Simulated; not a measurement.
# GeSiH₅O₂F: molecular dynamics

The run: molecular dynamics of GeSiH₅O₂F, SMILES [OH][GeH2][SiH](O)F. Method and program: RKS BLYP/def2-SVP.

The geometry comes from this level: PBE0-D4/def2-TZVP.

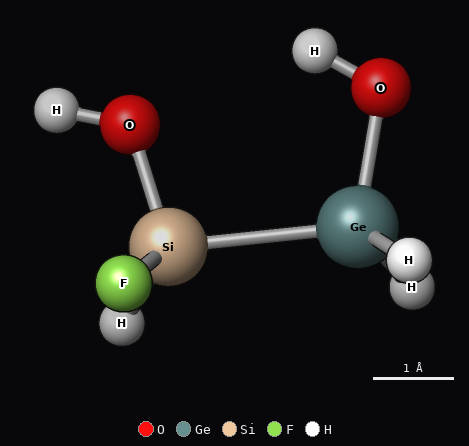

Figure 1. The starting structure (ball-and-stick view, seen at a tilt). Sticks mark near contacts.

## Input
```yaml
crystal:
  periodic: [false, false, false]
  atoms:
    - {symbol: O, position_ang: [-1.248802, 0.471898, 1.735287]}
    - {symbol: Ge, position_ang: [-1.028836, 0.972383, 0.033656]}
    - {symbol: Si, position_ang: [0.771028, -0.368144, -0.791083]}
    - {symbol: O, position_ang: [1.063001, -1.341027, 0.497499]}
    - {symbol: F, position_ang: [2.061202, 0.518005, -1.123943]}
    - {symbol: H, position_ang: [-0.651250, -0.249392, 1.951952]}
    - {symbol: H, position_ang: [-0.731353, 2.481558, 0.021112]}
    - {symbol: H, position_ang: [-2.350083, 0.711833, -0.715824]}
    - {symbol: H, position_ang: [0.526220, -1.171575, -2.016694]}
    - {symbol: H, position_ang: [1.671972, -2.076839, 0.411036]}
basis:
  gaussian: {orbitals: def2-SVP}
hamiltonian: {xc: {name: BLYP}}
md: {timestep: 1 fs, n_steps: 20, ensemble: nve, temperature: 1000, initial_velocities: maxwell_boltzmann, seed: 685}
```

Machine: 4 threads of Arm Neoverse V1, 23 GiB of memory available, shared host.

Launch command:
```bash
dft run in.yaml --threads 4 --pin off --events-out ev --progress --plain --max-ram 10444MiB
```

## Log
```
Functional definition: BLYP
  name "BLYP"
  cite "Becke, Phys. Rev. A 38, 3098 (1988) doi:10.1103/PhysRevA.38.3098"
  cite "Lee, Yang & Parr, Phys. Rev. B 37, 785 (1988) doi:10.1103/PhysRevB.37.785"
  parameter beta = 0.0042
  parameter a = 0.04918
  parameter b = 0.132
  parameter c = 0.2533
  parameter d = 0.349
  exchange = b88_x(beta = beta)
  correlation = lyp_c(a = a, b = b, c = c, d = d)
1271 factors; their error is unknown
mean field evaluation 1: about -71263.8806 eV, gradient 8.7e1 eV
mean field evaluation 2: about -71157.9299 eV, gradient 2.3e2 eV
mean field evaluation 4: about -71275.5951 eV, gradient 2.4e1 eV
mean field evaluation 8: about -71276.5587 eV, gradient 2.8e-1 eV
mean field evaluation 16: about -71276.4780 eV, gradient 3.7e-4 eV
mean field -71276.47802378 eV, -2619.3622544419 hartree, gradient 1.6e-5 eV, S^2 0.000000; 0 other end points of the search recorded, 0 dependent functions left out
the calculation of the forces begins
reference -71276.47838163 eV, -2619.3622675926 hartree; 38, 38 occupied and 79, 79 virtual orbitals, 1271 factors
md step     0: t =     0.00 fs  T =  1000.0 K  F+E_penalty+E_count = -71276.47802378 eV  E_kin = 1.034080 eV  conserved = -71275.44394379 eV  (29 SCF iters)
these checks for a lower state are left out or cut short: starts, cluster_reference, orbital_swaps, neighbouring_geometries, increment
1271 factors; their error is unknown
mean field -71276.44566425 eV, -2619.3610652512 hartree, gradient 9.7e-6 eV, S^2 0.000000; 0 other end points of the search recorded, 0 dependent functions left out
[... from here on the field's lines of each further geometry are left out, up to the last ...]
md step     1: t =     1.00 fs  T =   974.3 K  F+E_penalty+E_count = -71276.44566425 eV  E_kin = 1.007545 eV  conserved = -71275.43811971 eV  (30 SCF iters)
md step     2: t =     2.00 fs  T =   879.9 K  F+E_penalty+E_count = -71276.33987680 eV  E_kin = 0.909840 eV  conserved = -71275.43003722 eV  (29 SCF iters)
md step     3: t =     3.00 fs  T =   824.7 K  F+E_penalty+E_count = -71276.28021505 eV  E_kin = 0.852843 eV  conserved = -71275.42737187 eV  (29 SCF iters)
md step     4: t =     4.00 fs  T =   846.6 K  F+E_penalty+E_count = -71276.30741078 eV  E_kin = 0.875449 eV  conserved = -71275.43196196 eV  (30 SCF iters)
md step     5: t =     5.00 fs  T =   880.5 K  F+E_penalty+E_count = -71276.35121846 eV  E_kin = 0.910546 eV  conserved = -71275.44067235 eV  (30 SCF iters)
md step     6: t =     6.00 fs  T =   825.0 K  F+E_penalty+E_count = -71276.29307699 eV  E_kin = 0.853156 eV  conserved = -71275.43992145 eV  (30 SCF iters)
md step     7: t =     7.00 fs  T =   709.9 K  F+E_penalty+E_count = -71276.16161154 eV  E_kin = 0.734137 eV  conserved = -71275.42747415 eV  (31 SCF iters)
md step     8: t =     8.00 fs  T =   657.9 K  F+E_penalty+E_count = -71276.11392321 eV  E_kin = 0.680313 eV  conserved = -71275.43361004 eV  (31 SCF iters)
md step     9: t =     9.00 fs  T =   619.4 K  F+E_penalty+E_count = -71276.07939124 eV  E_kin = 0.640497 eV  conserved = -71275.43889444 eV  (30 SCF iters)
md step    10: t =    10.00 fs  T =   523.6 K  F+E_penalty+E_count = -71275.97383758 eV  E_kin = 0.541491 eV  conserved = -71275.43234658 eV  (30 SCF iters)
md step    11: t =    11.00 fs  T =   434.9 K  F+E_penalty+E_count = -71275.87701676 eV  E_kin = 0.449710 eV  conserved = -71275.42730648 eV  (30 SCF iters)
md step    12: t =    12.00 fs  T =   424.3 K  F+E_penalty+E_count = -71275.86612142 eV  E_kin = 0.438787 eV  conserved = -71275.42733419 eV  (31 SCF iters)
md step    13: t =    13.00 fs  T =   491.6 K  F+E_penalty+E_count = -71275.94081973 eV  E_kin = 0.508314 eV  conserved = -71275.43250599 eV  (31 SCF iters)
md step    14: t =    14.00 fs  T =   561.7 K  F+E_penalty+E_count = -71276.02083934 eV  E_kin = 0.580792 eV  conserved = -71275.44004729 eV  (31 SCF iters)
md step    15: t =    15.00 fs  T =   550.1 K  F+E_penalty+E_count = -71276.00648048 eV  E_kin = 0.568845 eV  conserved = -71275.43763583 eV  (30 SCF iters)
md step    16: t =    16.00 fs  T =   502.0 K  F+E_penalty+E_count = -71275.94700907 eV  E_kin = 0.519115 eV  conserved = -71275.42789446 eV  (31 SCF iters)
md step    17: t =    17.00 fs  T =   512.1 K  F+E_penalty+E_count = -71275.96501651 eV  E_kin = 0.529521 eV  conserved = -71275.43549535 eV  (30 SCF iters)
md step    18: t =    18.00 fs  T =   518.1 K  F+E_penalty+E_count = -71275.97356226 eV  E_kin = 0.535757 eV  conserved = -71275.43780514 eV  (30 SCF iters)
md step    19: t =    19.00 fs  T =   480.7 K  F+E_penalty+E_count = -71275.92841901 eV  E_kin = 0.497101 eV  conserved = -71275.43131761 eV  (31 SCF iters)
the calculation of the forces begins
reference -71275.91186979 eV, -2619.3414486666 hartree; 38, 38 occupied and 79, 79 virtual orbitals, 1271 factors
1271 factors; their error is unknown
mean field evaluation 192: about -71275.9937 eV, gradient 3.0e-1 eV
mean field -71275.91150735 eV, -2619.3414353471 hartree, gradient 1.2e-5 eV, S^2 0.000000; 1 other end points of the search recorded, 0 dependent functions left out
the calculation of the forces begins
reference -71275.91186979 eV, -2619.3414486666 hartree; 38, 38 occupied and 79, 79 virtual orbitals, 1271 factors
md step    20: t =    20.00 fs  T =   466.7 K  F+E_penalty+E_count = -71275.91150735 eV  E_kin = 0.482648 eV  conserved = -71275.42885920 eV  (32 SCF iters)
```

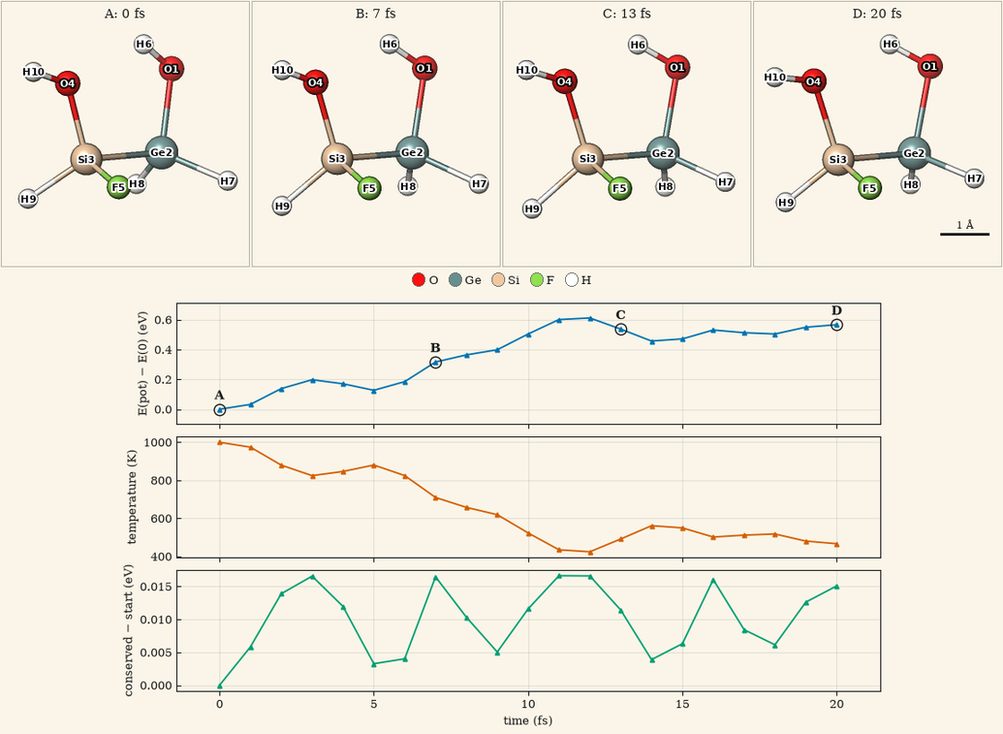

Figure 2. Frames of the molecular dynamics (ball-and-stick, seen at a tilt) above the curves, on which the letters mark them. The trajectory kept here has 21 frames over 20 fs. The temperature starts at 1000 K, ranges from 424 to 1000 K and averages 497 K over the second half. The potential energy ends 0.567 eV above its first value. The conserved quantity stays within 0.017 eV. After an unweighted best fit of the last frame on the first, the root-mean-square displacement is 0.24 Å, and H6 has moved furthest (0.39 Å).

```
Total energy: -71275.91186979 eV, -2619.3414486666 hartree
Atom 0 at    -1.219628     0.573965     1.837598 Å, force    -0.201779     0.328924    -0.685216 eV/Å
Atom 1 at    -1.126098     0.980457     0.030200 Å, force     2.895573     0.296685     1.445724 eV/Å
Atom 2 at     0.815755    -0.368810    -0.807519 Å, force     1.277826     0.376760     1.322380 eV/Å
Atom 3 at     1.161603    -1.473762     0.487204 Å, force     1.197582    -1.032644    -1.604286 eV/Å
Atom 4 at     2.261328     0.506853    -1.159497 Å, force    -1.848409    -0.822438     0.499031 eV/Å
Atom 5 at    -1.051075    -0.379464     1.922160 Å, force     0.118683    -0.321146     0.122595 eV/Å
Atom 6 at    -0.352990     2.363876     0.000836 Å, force    -0.509238    -0.072625     0.035452 eV/Å
Atom 7 at    -2.481387     1.128086    -0.528531 Å, force    -1.290861    -0.115889    -0.780117 eV/Å
Atom 8 at     0.489905    -1.043240    -2.038876 Å, force    -0.033187    -0.622841    -1.012737 eV/Å
Atom 9 at     1.822989    -2.239907     0.212602 Å, force    -1.606191     1.985215     0.657174 eV/Å
Dipole moment:    -0.127825    -0.552959    -0.360587 e Å
```

## Trajectory as extended XYZ (Å, eV, eV/Å), 10 of the 21 frames kept, from step=0 to step=20
```
10
Properties=species:S:1:pos:R:3:forces:R:3 step=0 time_fs=0.0 energy=-71276.47802 temperature=1000.0
O    -1.2488    0.4719    1.7353   -0.6234   0.4090   0.5984
Ge   -1.0288    0.9724    0.0337    0.0981   0.0836  -0.4684
Si    0.7710   -0.3681   -0.7911   -1.2407  -0.1475  -0.5590
O     1.0630   -1.3410    0.4975   -0.3025  -0.1258   1.0862
F     2.0612    0.5180   -1.1239    1.3084   0.9164  -0.3242
H    -0.6512   -0.2494    1.9520    0.5417  -0.6299   0.1529
H    -0.7314    2.4816    0.0211    0.0507   0.3034  -0.0172
H    -2.3501    0.7118   -0.7158   -0.2624  -0.0304  -0.1653
H     0.5262   -1.1716   -2.0167   -0.0761  -0.1578  -0.2663
H     1.6720   -2.0768    0.4110    0.5062  -0.6210  -0.0370
10
Properties=species:S:1:pos:R:3:forces:R:3 step=2 time_fs=2.0 energy=-71276.33988 temperature=879.9
O    -1.2459    0.4854    1.7416   -0.3123   0.0372   0.7059
Ge   -1.0388    0.9708    0.0332    0.8687   0.6699  -0.0121
Si    0.7661   -0.3704   -0.7886    0.0707   0.8133   0.0794
O     1.0747   -1.3523    0.4947    1.4954  -2.5111   0.8403
F     2.0916    0.5205   -1.1321    0.3439   0.4016   0.0166
H    -0.6915   -0.2850    1.9463    0.2461  -0.2514   0.0366
H    -0.7211    2.4989    0.0003    0.1215  -0.0261   0.0509
H    -2.3614    0.8439   -0.6499   -0.9818  -0.2970  -0.6107
H     0.5669   -1.1012   -1.9995   -0.3538  -0.8148  -1.1902
H     1.7194   -2.1618    0.4164   -1.4985   1.9784   0.0833
10
Properties=species:S:1:pos:R:3:forces:R:3 step=4 time_fs=4.0 energy=-71276.30741 temperature=846.6
O    -1.2436    0.4989    1.7496    0.3120  -0.9004   0.8692
Ge   -1.0483    0.9695    0.0327    0.7842   1.0573   0.0284
Si    0.7612   -0.3717   -0.7861    1.0324   1.0192   0.0323
O     1.0897   -1.3693    0.4940    1.0201  -1.9384   0.5919
F     2.1227    0.5238   -1.1402   -0.4963  -0.0516   0.3249
H    -0.7230   -0.3289    1.9418   -0.3515   0.7005  -0.1891
H    -0.7063    2.5154   -0.0186    0.1670  -0.3223   0.1063
H    -2.4080    0.9650   -0.6062   -0.8451  -0.4021  -0.5829
H     0.5945   -1.0604   -2.0254   -0.4186  -0.8662  -1.1639
H     1.7148   -2.1779    0.4246   -1.2042   1.7040  -0.0170
10
Properties=species:S:1:pos:R:3:forces:R:3 step=7 time_fs=7.0 energy=-71276.16161 temperature=709.9
O    -1.2390    0.5152    1.7652    0.0729  -0.4248   0.4444
Ge   -1.0619    0.9687    0.0320   -0.4315   1.4237  -0.2054
Si    0.7569   -0.3712   -0.7828    1.9182   0.2319  -1.2091
O     1.1144   -1.4001    0.4953   -2.7338   3.2308   0.2842
F     2.1671    0.5283   -1.1510   -1.4532  -0.5712   0.6541
H    -0.7927   -0.3474    1.9231   -0.0519   0.2466  -0.0048
H    -0.6719    2.5155   -0.0390    0.1888  -0.4830   0.1492
H    -2.5258    1.1163   -0.5771    0.4315  -0.6056  -0.0846
H     0.6077   -1.0536   -2.1320   -0.2638  -0.1154   0.3966
H     1.6589   -2.1285    0.4317    2.3227  -2.9329  -0.4244
10
Properties=species:S:1:pos:R:3:forces:R:3 step=9 time_fs=9.0 energy=-71276.07939 temperature=619.4
O    -1.2356    0.5246    1.7772   -0.3466   0.5885   0.0285
Ge   -1.0712    0.9691    0.0314   -0.9446   1.4273  -0.1672
Si    0.7571   -0.3703   -0.7823    2.2998  -0.1887  -1.7893
O     1.1249   -1.4140    0.4971   -0.8207   0.7134  -0.1337
F     2.1933    0.5301   -1.1566   -1.8684  -0.7807   0.7594
H    -0.8444   -0.3439    1.9089    0.3980  -0.7514   0.2116
H    -0.6400    2.4933   -0.0456    0.1953  -0.3484   0.1508
H    -2.5916    1.1894   -0.5649    0.9915  -0.7382   0.1003
H     0.6028   -1.0593   -2.1940   -0.1751   0.2293   1.0942
H     1.6980   -2.1896    0.4200    0.2708  -0.1512  -0.2546
10
Properties=species:S:1:pos:R:3:forces:R:3 step=11 time_fs=11.0 energy=-71275.87702 temperature=434.9
O    -1.2329    0.5351    1.7893   -0.1043   0.1379  -0.0829
Ge   -1.0809    0.9702    0.0307   -1.0187   1.1779   0.0002
Si    0.7604   -0.3696   -0.7843    2.4877  -0.3622  -1.8424
O     1.1332   -1.4260    0.4986    0.8154  -1.4634  -0.5237
F     2.2157    0.5302   -1.1607   -2.1258  -0.9071   0.8030
H    -0.8828   -0.3650    1.9020    0.1652  -0.2799   0.1545
H    -0.6007    2.4582   -0.0466    0.2147  -0.0615   0.1340
H    -2.6204    1.2344   -0.5492    1.1429  -0.7908   0.1236
H     0.5912   -1.0568   -2.2153   -0.1105   0.3232   1.2625
H     1.7504   -2.2604    0.3985   -1.4666   2.2259  -0.0288
10
Properties=species:S:1:pos:R:3:forces:R:3 step=13 time_fs=13.0 energy=-71275.94082 temperature=491.6
O    -1.2304    0.5458    1.8013    0.2532  -0.8942  -0.1089
Ge   -1.0912    0.9719    0.0300   -0.6479   0.7980   0.2572
Si    0.7671   -0.3694   -0.7887    2.4719  -0.3047  -1.2777
O     1.1431   -1.4410    0.4989    0.3828  -0.7298  -0.7579
F     2.2338    0.5285   -1.1631   -2.2573  -0.9828   0.8098
H    -0.9152   -0.3954    1.9008   -0.1985   0.7766   0.0358
H    -0.5531    2.4208   -0.0424    0.2220   0.2323   0.1103
H    -2.6063    1.2494   -0.5291    0.9114  -0.7418   0.0137
H     0.5754   -1.0426   -2.1895   -0.0683   0.1779   0.9445
H     1.7516   -2.2527    0.3753   -1.0692   1.6684  -0.0268
10
Properties=species:S:1:pos:R:3:forces:R:3 step=16 time_fs=16.0 energy=-71275.94701 temperature=502.0
O    -1.2257    0.5582    1.8185    0.0108  -0.2937  -0.4193
Ge   -1.1071    0.9753    0.0294    0.9532   0.3618   0.8794
Si    0.7836   -0.3698   -0.7981    2.2203   0.2594   0.5557
O     1.1575   -1.4637    0.4961   -2.8982   3.7994  -0.3236
F     2.2523    0.5223   -1.1638   -2.2559  -1.0106   0.7452
H    -0.9759   -0.3894    1.9025    0.0098   0.2139   0.1174
H    -0.4669    2.3822   -0.0284    0.0565   0.3069   0.0829
H    -2.5291    1.2211   -0.5015   -0.2557  -0.4516  -0.4210
H     0.5463   -1.0139   -2.0945   -0.1232  -0.4732  -0.4426
H     1.7140   -2.1710    0.3313    2.2823  -2.7122  -0.7740
10
Properties=species:S:1:pos:R:3:forces:R:3 step=18 time_fs=18.0 energy=-71275.97356 temperature=518.1
O    -1.2223    0.5652    1.8288   -0.2804   0.8205  -0.6592
Ge   -1.1172    0.9778    0.0294    2.3675   0.2616   1.3440
Si    0.7983   -0.3697   -0.8038    1.9209   0.6198   1.5234
O     1.1604   -1.4701    0.4928   -0.5963   0.9764  -0.9886
F     2.2590    0.5155   -1.1623   -2.1129  -0.9490   0.6362
H    -1.0178   -0.3702    1.9086    0.2556  -0.8634   0.2106
H    -0.4059    2.3708   -0.0150   -0.2107   0.1137   0.0643
H    -2.4830    1.1788   -0.5006   -1.2243  -0.2105  -0.7729
H     0.5215   -1.0132   -2.0436   -0.1908  -0.8407  -1.2834
H     1.7654   -2.2044    0.2736    0.0715   0.0715  -0.0744
10
Properties=species:S:1:pos:R:3:forces:R:3 step=20 time_fs=20.0 energy=-71275.91151 temperature=466.7
O    -1.2196    0.5740    1.8376   -0.2018   0.3289  -0.6852
Ge   -1.1261    0.9805    0.0302    2.8956   0.2967   1.4457
Si    0.8158   -0.3688   -0.8075    1.2778   0.3768   1.3224
O     1.1616   -1.4738    0.4872    1.1976  -1.0326  -1.6043
F     2.2613    0.5069   -1.1595   -1.8484  -0.8224   0.4990
H    -1.0511   -0.3795    1.9222    0.1187  -0.3211   0.1226
H    -0.3530    2.3639    0.0008   -0.5092  -0.0726   0.0355
H    -2.4814    1.1281   -0.5285   -1.2909  -0.1159  -0.7801
H     0.4899   -1.0432   -2.0389   -0.0332  -0.6228  -1.0127
H     1.8230   -2.2399    0.2126   -1.6062   1.9852   0.6572
```

## Key numbers

- outcome: finished
- mean temperature over the second half: 497 K
- trajectory: 20 steps, 20 fs
- ensemble: nve
- temperature in the input: 1000 K
- time step: 1 fs
- potential energy (last step): −71275.9119 eV
- SCF solution under orbital rotations (last step): stable
- largest force (length of the vector) (last step): 3.250 eV/Å
- dipole moment (last step): 3.23 D
- wall time: 29 s (CPU time 1.8 min)
- peak memory: 0.17 GiB

## Remarks

So short a trajectory is not equilibrated.
